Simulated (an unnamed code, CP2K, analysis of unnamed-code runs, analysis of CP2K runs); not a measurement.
# Where V_K puts its levels in KCl (Fm-3m) (CP2K)

Question: at which Fermi levels does V_K in KCl (Fm-3m) change its charge? Model: a cell of 64 host atoms with 1 K taken out.

Calculated with CP2K 2026.2; CP2K Gaussian and plane waves DFT, PBEsol, SR-DZVP basis, GTH potentials; charged supercells in a uniform background, point-charge correction with alignment at far sites; energies and band edges count from a defect-free reference that was run again at each level.

**1. Set-up**

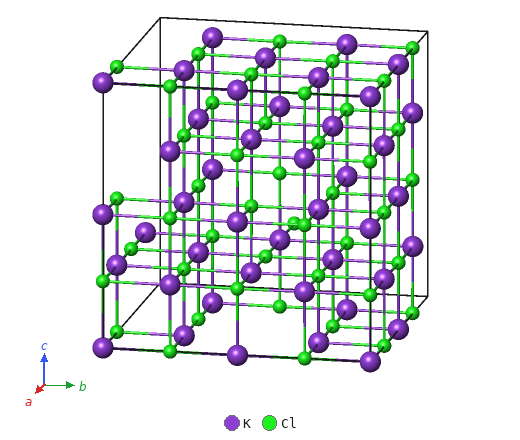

The starting structure, seen slightly off an axis (potassium purple, chlorine green). Some periodic images of atoms are drawn too.

The cell holds 63 atoms: 31 K and 32 Cl. Cell: a = 12.486 Å, b = 12.486 Å, c = 12.486 Å, α = 90.0°, β = 90.0°, γ = 90.0°. It derives from KCl (space group Fm-3m). Nearest the centre at fractional (0.502, 0.501, 0.500): Cl62 at 3.14 Å, Cl60 at 3.14 Å, Cl61 at 3.14 Å, Cl46 at 3.14 Å, Cl53 at 3.14 Å, Cl31 at 3.14 Å, K58 at 4.43 Å, K34 at 4.43 Å.

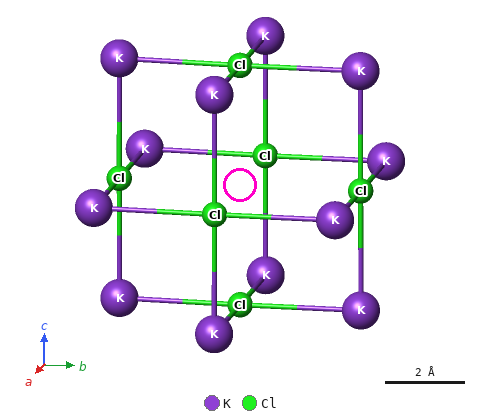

The atoms within 5 Å of the centre. A ring marks the centre wherever it is empty.

Screening for the image-charge correction: ε∞ = 2.38, ε0 = 5.25, computed on the host (DFPT, PBEsol (unnamed code)).

The cell's shortest repeat is 12.5 Å.

The lattice is that of a plane-wave relaxation and is not relaxed at this level, so the cell is under some stress. The defect cells started from host positions that belonged to a slightly different cell and were relaxed from there (far atoms can keep part of that offset, which is not corrected); the defect-free reference was therefore run again, with its atoms relaxed in this cell from the symmetric sites after random displacements of about 0.02 Å, and all energies, band edges, site potentials and the largest displacements by state count from it. The distances above are those of the first positions.

**2. Band edges**

Levels are counted from the valence top, which comes from the defect-free supercell, zone centre alone; the energy of the host comes from the defect-free supercell at the defects' own k-points, so that the host's part of the sampling error cancels.

The reference run again (same program, basis, grids and k-point as the defect cells; input and log not shown here) gives a total energy of -37666.818 eV, 0.100 eV below the mismatched cell, a highest filled level at 0.010 eV and a lowest empty one at 5.092 eV on its own zero.

The gap at this level is 5.08 eV.

**3. Relaxing each charge state**

Each state starts from the atoms near the defect displaced at random, so that no symmetry of the ideal site is imposed. An odd electron count needs spin polarisation, and the total moment is held fixed to keep the state apart from its neighbours in spin. Charge −1 is shown in full.

Contents of defect.inp:

```
&GLOBAL
  PROJECT defect
  RUN_TYPE GEO_OPT
  PRINT_LEVEL LOW
&END GLOBAL
&FORCE_EVAL
  METHOD QS
  &DFT
    BASIS_SET_FILE_NAME BASIS_MOLOPT
    POTENTIAL_FILE_NAME GTH_POTENTIALS
    CHARGE -1
    &MGRID
      CUTOFF 500
      REL_CUTOFF 45
      NGRIDS 5
    &END MGRID
    &QS
      METHOD GPW
      EPS_DEFAULT 1.0E-10
      EXTRAPOLATION USE_PREV_P
    &END QS
    &SCF
      SCF_GUESS ATOMIC
      EPS_SCF 1.0E-5
      MAX_SCF 150
      ADDED_MOS 16
      CHOLESKY OFF
      EPS_EIGVAL 1.0E-7
      &DIAGONALIZATION ON
        ALGORITHM STANDARD
      &END DIAGONALIZATION
      &MIXING ON
        METHOD BROYDEN_MIXING
        ALPHA 0.4
        BETA 1.5
        NBUFFER 8
      &END MIXING
      &SMEAR ON
        METHOD FERMI_DIRAC
        ELECTRONIC_TEMPERATURE [K] 116.045
      &END SMEAR
    &END SCF
    &XC
      &XC_FUNCTIONAL
        &GGA_X_PBE_SOL
        &END GGA_X_PBE_SOL
        &GGA_C_PBE_SOL
        &END GGA_C_PBE_SOL
      &END XC_FUNCTIONAL
    &END XC
    &PRINT
      &KPOINTS ON
      &END KPOINTS
      &MULLIKEN ON
        &EACH
          QS_SCF 0
          GEO_OPT 0
          CELL_OPT 0
          MD 0
        &END EACH
        ADD_LAST NUMERIC
      &END MULLIKEN
      &MO ON
        ENERGIES T
        OCCUPATION_NUMBERS T
        &EACH
          QS_SCF 0
          GEO_OPT 0
          CELL_OPT 0
          MD 0
        &END EACH
        ADD_LAST NUMERIC
      &END MO
      &E_DENSITY_CUBE ON
        STRIDE 2 2 2
        &EACH
          QS_SCF 0
          GEO_OPT 0
          CELL_OPT 0
          MD 0
        &END EACH
        ADD_LAST NUMERIC
      &END E_DENSITY_CUBE
      &V_HARTREE_CUBE ON
        STRIDE 2 2 2
        &EACH
          QS_SCF 0
          GEO_OPT 0
          CELL_OPT 0
          MD 0
        &END EACH
        ADD_LAST NUMERIC
      &END V_HARTREE_CUBE
    &END PRINT
  &END DFT
  &SUBSYS
    &CELL
      A 12.4862303789 0.0000000000 -0.0000000000
      B 0.0000000000 12.4862303789 -0.0000000000
      C 0.0000000000 0.0000000000 12.4862303789
      PERIODIC XYZ
    &END CELL
    &COORD
      K   -0.0325181235 -0.0205307485 -0.0161843579
      K   -0.0222121235 3.1168712515 3.1193246421
      K   3.1131728765 -0.0277187485 3.1128126421
      K   3.1114878765 3.1049232515 -0.0292173579
      Cl  -0.0290091235 -0.0253117485 3.1229816421
      Cl  -0.0288171235 3.1175722515 -0.0260033579
      Cl  3.1090188765 -0.0386267485 -0.0279423579
      Cl  3.1166598765 3.1112602515 3.1157366421
      K   -0.0222771235 -0.0245447485 6.2619566421
      K   -0.0423431235 3.1067252515 9.3994626421
      K   3.0980968765 -0.0413677485 9.3947116421
      K   3.0430963905 3.1263619776 6.2774764329
      Cl  -0.0437651235 -0.0329647485 9.4053076421
      Cl  -0.0197261235 3.1166712515 6.2585906421
      Cl  3.1175918765 -0.0377937485 6.2548826421
      Cl  3.0966368765 3.0998622515 9.3959406421
      K   -0.0255491235 6.2608872515 -0.0350983579
      K   -0.0289201235 9.3952582515 3.1237396421
      K   3.1767579954 6.2028347141 3.0743047384
      K   3.1101698765 9.3835272515 -0.0235673579
      Cl  -0.0181541235 6.2581702515 3.1050336421
      Cl  -0.0325521235 9.4030962515 -0.0199133579
      Cl  3.1157518765 6.2461642515 -0.0432563579
      Cl  3.1119478765 9.3921762515 3.1170416421
      K   -0.0200131235 6.2592342515 6.2463736421
      K   -0.0360531235 9.3886602515 9.4014946421
      K   3.1496895741 6.1929189149 9.4245073182
      K   3.0859836272 9.3870900415 6.1814275436
      Cl  -0.0347121235 6.2502182515 9.3901356421
      Cl  -0.0258231235 9.4002782515 6.2626206421
      Cl  3.0772191528 6.1852200292 6.2092936611
      Cl  3.1064208765 9.3850112515 9.3993586421
      K   6.2485738765 -0.0319257485 -0.0223613579
      K   6.2919506458 3.0997306202 3.1821526549
      K   9.3925548765 -0.0283087485 3.1227066421
      K   9.3933688765 3.1183992515 -0.0322323579
      Cl  6.2552858765 -0.0235107485 3.1157216421
      Cl  6.2503848765 3.1103722515 -0.0280103579
      Cl  9.3930668765 -0.0224617485 -0.0174643579
      Cl  9.3964048765 3.1126202515 3.1089686421
      K   6.2591278765 -0.0298737485 6.2568116421
      K   6.2245948555 3.1641878955 9.3412949883
      K   9.3794618765 -0.0305537485 9.4065336421
      K   9.4469950470 3.0636499262 6.2134328002
      Cl  6.2371738765 -0.0334407485 9.3987196421
      Cl  6.2573608462 3.1442693090 6.3275209294
      Cl  9.3970208765 -0.0218797485 6.2648056421
      Cl  9.3787718765 3.1092362515 9.3923176421
      K   6.2553478765 6.2494472515 -0.0458173579
      K   6.3263378370 9.4214960547 3.0918717195
      K   9.3540900106 6.1895904934 3.1042001904
      K   9.3912348765 9.4005542515 -0.0291273579
      Cl  6.2594736513 6.1843745554 3.0696473125
      Cl  6.2489758765 9.3907292515 -0.0321293579
      Cl  9.3985868765 6.2605432515 -0.0433953579
      Cl  9.3949668765 9.3930492515 3.1129756421
      K   6.1820190248 9.3766786363 9.4359236621
      K   9.3313451369 6.3055053280 9.3556983772
      K   9.4561284590 9.3441445172 6.2475191800
      Cl  6.2710665383 6.3033455372 9.3223367941
      Cl  6.3119448022 9.3772122692 6.1944635598
      Cl  9.4486879167 6.2044597863 6.2084553376
      Cl  9.3888038765 9.3944742515 9.3975476421
    &END COORD
    &KIND K
      BASIS_SET DZVP-MOLOPT-SR-GTH-q9
      POTENTIAL GTH-PBE-q9
    &END KIND
    &KIND Cl
      BASIS_SET DZVP-MOLOPT-SR-GTH-q7
      POTENTIAL GTH-PBE-q7
    &END KIND
    &PRINT
      &ATOMIC_COORDINATES ON
      &END ATOMIC_COORDINATES
      &CELL ON
      &END CELL
    &END PRINT
  &END SUBSYS
  &PRINT
    &FORCES ON
    &END FORCES
  &END PRINT
&END FORCE_EVAL
&MOTION
  &GEO_OPT
    OPTIMIZER BFGS
    MAX_ITER 80
    MAX_FORCE [eV*angstrom^-1] 0.03
    RMS_FORCE [eV*angstrom^-1] 0.03
    MAX_DR 5.0E-2
    RMS_DR 3.0E-2
  &END GEO_OPT
  &PRINT
    &TRAJECTORY ON
    &END TRAJECTORY
    &CELL ON
    &END CELL
    &FORCES ON
    &END FORCES
    &RESTART OFF
    &END RESTART
    &RESTART_HISTORY OFF
    &END RESTART_HISTORY
  &END PRINT
&END MOTION
```

Command:

```console
OMP_NUM_THREADS=1 cp2k.psmp -i defect.inp -o defect.out
```

Numbers of over 12 decimals in the logs are rounded to 6 here.

The program printed:

```text
CP2K| version string:                                       CP2K version 2026.2
 CP2K| Input file name                                                defect.inp

[...]
GLOBAL| Basis set file name                                        BASIS_MOLOPT
 GLOBAL| Potential file name                                      GTH_POTENTIALS
[...]
GLOBAL| Project name                                                     defect
 GLOBAL| Run type                                                        GEO_OPT
[...]
GLOBAL| Total number of message passing processes                             1
 GLOBAL| Number of threads for this process                                    1
[...]
CELL| Volume [angstrom^3]:                                          1946.677598
 CELL| Vector a [angstrom]:      12.486     0.000     0.000   |a| =    12.486230
 CELL| Vector b [angstrom]:       0.000    12.486     0.000   |b| =    12.486230
 CELL| Vector c [angstrom]:       0.000     0.000    12.486   |c| =    12.486230
[...]
MO|    268               0.272998               7.428664               0.000000
 MO| Sum:                                                             504.000000
 MO| E(Fermi):            0.170330 a.u.          4.634911 eV
 MO| Band gap:            0.179241 a.u.          4.877388 eV

 The electron density is written in Cube    file format to the file:

 defect-ELECTRON_DENSITY-1_4.cube

 !-----------------------------------------------------------------------------!
                     Mulliken Population Analysis

 #  Atom  Element  Kind  Atomic population                           Net charge
       1     K        1          8.476431                              0.523569
       2     K        1          8.469814                              0.530186
       3     K        1          8.470155                              0.529845
[...]
62     Cl       2          7.538647                             -0.538647
      63     Cl       2          7.550246                             -0.550246
 # Total charge                            504.000000                 -1.000000

 !-----------------------------------------------------------------------------!

 ENERGY| Total FORCE_EVAL ( QS ) energy [hartree]          -1355.847919
[key lines of the parts left out:]
Fermi energy:                                                 0.170330
Total energy (extrapolated to T->0):                      -1355.847919
```

Run time: 11 min. Hardware: 1 thread of Arm Neoverse V2, shared host; peak memory 3.8 GiB.

The steps and moves of this run count from the displaced start.

The steps of the relaxation:

```
step  energy less that of the first step (eV)
   0                                   0.0000
   1                                  -0.2817
   2                                  -0.5361
   3                                  -0.5463
   4                                  -0.5611
```

The atoms that moved most (Å):

```
atom      dx      dy      dz  length
Cl46  -0.013  -0.187  -0.071   0.200
Cl60  -0.035  -0.047   0.171   0.180
 K44  -0.136   0.100   0.030   0.172
 K50  -0.068  -0.130   0.080   0.167
 K57   0.050  -0.059  -0.145   0.165
 K28   0.117  -0.102   0.051   0.163
Cl61  -0.056   0.138   0.039   0.154
 K59  -0.139  -0.060  -0.006   0.152
```

Neighbours of the ideal centre at the end:

```csv
atom,distance (Å)
Cl60,3.253
Cl61,3.262
Cl62,3.270
Cl31,3.293
Cl46,3.296
Cl53,3.304
K58,4.292
K59,4.302
K28,4.308
K50,4.318
K57,4.324
K34,4.327
K51,4.329
K42,4.334
K44,4.339
K27,4.340
```

Energies on the run's own zero. States near gap, by row:

```csv
spin,k,band,energy (eV),filled by count
both,0,248,-0.0816,1
both,0,249,-0.0785,1
both,0,250,0.073,1
both,0,251,0.0753,1
both,0,252,0.0764,1
both,0,253,4.954,0
both,0,254,6.362,0
both,0,255,6.363,0
both,0,256,6.363,0
```

The states that were run, at the zone centre alone, on 1 thread of Arm Neoverse V2, shared host:

```
charge  moment (μB)        outcome  structures computed  largest displacement of a host atom from its site (Å)  lowest empty less highest filled level (eV)    time
    −1            0      converged                    5                                                   0.20                                         4.88  11 min
    +1            0      converged                    6                                                   0.17                                         0.00  19 min
     0            1  not converged                    -                                                      -                                            -  43 min
    +1            2  not converged                    -                                                      -                                            -  43 min
```

At charge +1 (moment 0 μB) filled and empty levels, counted over both spins and all k-points, touch or overlap: the last carrier shares a level or a band, or the held moment keeps an electron of one spin above an empty level of the other.

Against the host's sites the lattice moves most at charge −1 (0.20 Å); the smallest move among the states is 0.17 Å.

**4. Corrections and levels**

A charged cell interacts with its images and the background. The point-charge term, screened by the static dielectric constant, takes that out, and the potential far from the defect is aligned with the host's. Chemical potentials: Cl (Cl2 molecule) and K (bcc), run alike.

By state, in eV; the first energy still holds the atoms taken out or put in:

```csv
charge,moment (μB),"energy over the host, electrons at the valence top",point-charge term,potential shift at far sites,its spread,correction
−1,0,772.306,0.312,-0.098,0.034,0.409
+1,0,772.523,0.312,-0.299,0.035,0.013
```

Potentials at atomic sites for charge −1, some of the atoms; distances and the model charge refer to the site on which the defect was built:

```
atom  distance from that site (Å)  potential less the host's (eV)  point-charge model (eV)
Cl60                        3.253                           0.178                    0.254
 K58                        4.292                          -0.127                    0.068
 K51                        4.329                          -0.129                    0.063
Cl63                        5.408                          -0.233                   -0.044
 Cl8                        5.447                          -0.234                   -0.047
Cl29                        6.963                          -0.137                   -0.078
Cl21                        6.982                          -0.136                   -0.079
 K26                        7.611                          -0.250                   -0.116
  K2                        7.626                          -0.252                   -0.116
 K17                        8.813                          -0.192                   -0.128
 Cl6                        9.350                          -0.260                   -0.153
```

Over the charge states the far sites scatter by a standard deviation of up to 0.04 eV about the model once its mean shift is taken off, which is the uncertainty of the alignment.

Limit set by the element alone; other compounds of these elements are not counted. Chemical potentials from the elements' reference states: Cl 0.00 eV, K -4.10 eV. Formation energy by charge state (Cl-rich; gap 5.08 eV):

```csv
charge,at valence top (eV),at conduction bottom (eV),correction included (eV)
+1,1.45,6.53,0.01
−1,1.63,-3.45,0.41
```

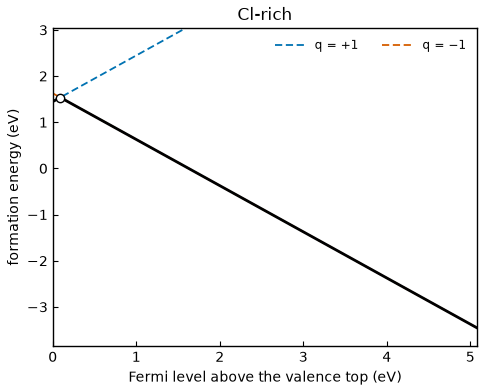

Formation energy against Fermi level; the thick line follows the lowest charge state and circles mark the transition levels.

Limit set by the element alone; other compounds of these elements are not counted. Chemical potentials from the elements' reference states: K 0.00 eV, Cl -4.10 eV. Formation energies (K-rich), with the Fermi level at the valence top and at the conduction bottom (gap 5.08 eV):

| charge | at valence top (eV) | at conduction bottom (eV) | correction included (eV) |
| --- | --- | --- | --- |
| +1 | 5.55 | 10.63 | 0.01 |
| −1 | 5.73 | 0.65 | 0.41 |

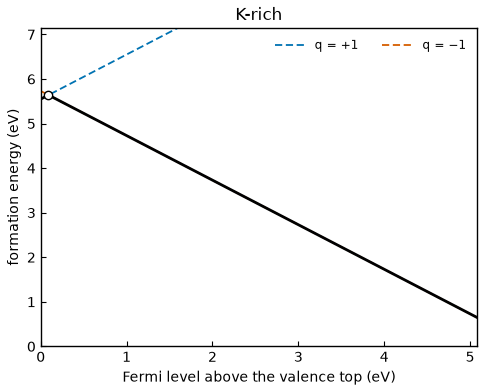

Formation energy against Fermi level; the thick line follows the lowest charge state and circles mark the transition levels.

So at this level: (+1/−1) at 0.09 eV (-0.11 without the correction), in a gap of 5.08 eV. Before or after the correction (+1/−1) lies near a band edge or past it: the carrier may then sit in a band, where the correction doesn't apply, so this need not be the level of a bound state. Charge 0 was not obtained, so a level that spans it is only the mean of those that it hides. At the zone centre alone a defect band is sampled at one point, which in cells of this size can move these levels by tenths of an eV or more.

Charge transition levels, in eV, zero at the valence-band top of the host:

```
     conduction bottom  valence top
V_K               5.08         0.00
```

```
       level  energy (eV)
V_K  (+1/−1)         0.09
```

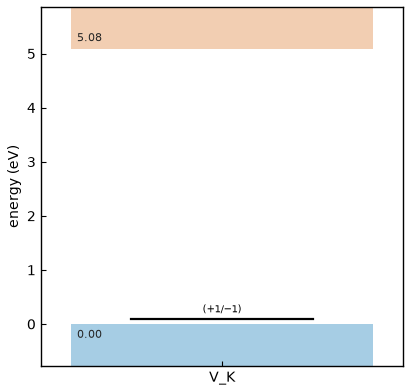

Charge transition levels. Shaded: valence and conduction bands.

**5. Summary of results**

| Property | Result |
| --- | --- |
| gap of the host (CP2K, PBEsol) | 5.08 eV |
| level (plus 1/minus 1), CP2K, PBEsol, SR-DZVP, without orbitals at the vacancy, Γ | 0.09 eV above the valence top, near a band edge before or after the correction |

What this shows: At the level trusted most (CP2K, PBEsol, SR-DZVP, without orbitals at the vacancy, Γ) the charge changes at 0.09 eV (+1/−1) above the valence top, in a gap of 5.08 eV. Without the point-charge correction (+1/−1) would lie near a band edge or past it, so the depth rests on a correction that holds for a bound carrier alone. Charge 0 was not obtained at that level, so a level that spans it is only the mean of the two that it hides, and no sign that this charge is unstable. (+1/−1) lies within 0.15 eV of a band edge, so whether the charge beyond is stable at all is within the error of the correction. Of the charges placed (−1 and +1), the lowest changes at 0.09 eV (+1/−1) above the valence top, in a gap of 5.08 eV. (+1/−1) reaches a band edge before or after the correction; the carrier may then sit in a band, where the point-charge correction doesn't apply and the value depends on how these k-points fill the band, which is not corrected here. Runs with plane-wave PAW DFT, PBEsol were made too; they are left aside, since no levels on a mended reference were formed for them. Run too, but set aside: CP2K, HSE06, UZH-DZVP, ADMM, without orbitals at the vacancy, Γ (with potassium this set-up gives total energies about 60 eV a K atom above the first level, unlike all other elements run alike, and the cause was not found). CP2K warns that the screened exchange reaches further than half the cell and that total energies may suffer; neither this nor the small auxiliary basis was tested against a larger cell or plane waves, so the hybrid's gap and levels are rough. Not obtained: charge 0 with moment 1 μB (not converged) and charge +1 with moment 2 μB (not converged). The formation energy turns negative for some Fermi levels (Cl-rich), which would push the Fermi level away from there. Only the charges −1 and +1 were placed; others may be stable too. At charge +1 the vacancy holds an even number of holes and only the unpolarised state was obtained; holes with parallel spins can lie lower, which would move the levels next to it. What this leaves open: sampling at the zone centre alone can move energies of charged and open-shell states by tenths of an eV or more in cells of this size; PBEsol makes the gap too small and tends to spread out bound carriers; where a gas molecule sets a chemical potential or the host's formation energy, its binding is uncorrected.

[Logs are printed without paths, hosts, clocks, repeated set-up lines and the standing remarks that a program may print on its own settings, such as how far it seeks lower states.]

[Hosts, paths, dates, database ids (printed as entryN), source tags and the programs' standing remarks are cut or masked in the printed files.]

[For some hosts the program warned that the k-mesh of the response run may be too coarse for force constants and the static dielectric constant; such warnings are not shown here.]

[Charge tables in the logs are Mulliken or Hirshfeld populations, whose sizes and signs can differ; where basis functions stand at a vacancy, SIESTA counts their charge against the missing atom's valence.]

[In relaxation paths of CP2K, step 0 can be the structure after the first move, since the trajectory file begins there, and the last row can be the final structure solved once more.]
